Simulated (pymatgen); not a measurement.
# Powder pattern of ErFe₂Ge₂

ErFe₂Ge₂ is tetragonal, space group I4/mmm (No. 139). What is shown is a simulation from the crystal structure: neutrons of 1 Å, from 0° to 65°, kinematic theory, the atoms at rest. Lines under 0.5 % of the strongest are left out.

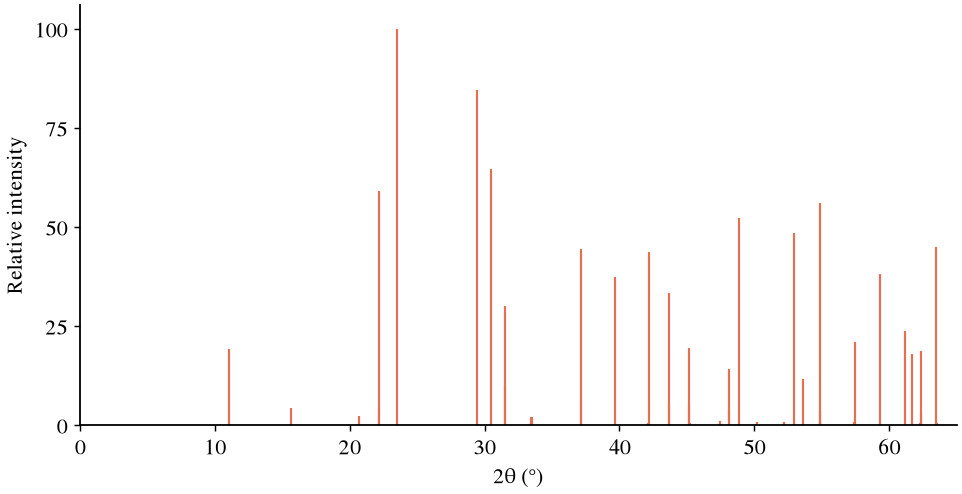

**What d belongs to the highest line, at 2θ = 23.52°?** d = λ / (2 sin θ) = 1.0000 / (2 × sin 11.760°) = 2.453 Å; the planes are (112).

**(200) stands at 29.47° and (008) at 45.16°. What are a and c of this tetragonal cell?** (200) gives a = d√(h² + k²) = 1.966 × 2.000 = 3.93 Å; (008) gives c = 8d = 8 × 1.302 = 10.42 Å.

**Where would the line at 48.84° stand with neutrons of 1.8 Å?** The spacing stays at 1.209 Å, so sin θ = 1.8 / (2 × 1.209) = 0.7444 and 2θ = 96.2°.

Cost of the run (pymatgen, neutron powder pattern, ErFe2Ge2): 2.2 s of wall time on 1 thread of Arm Neoverse N1, shared host.
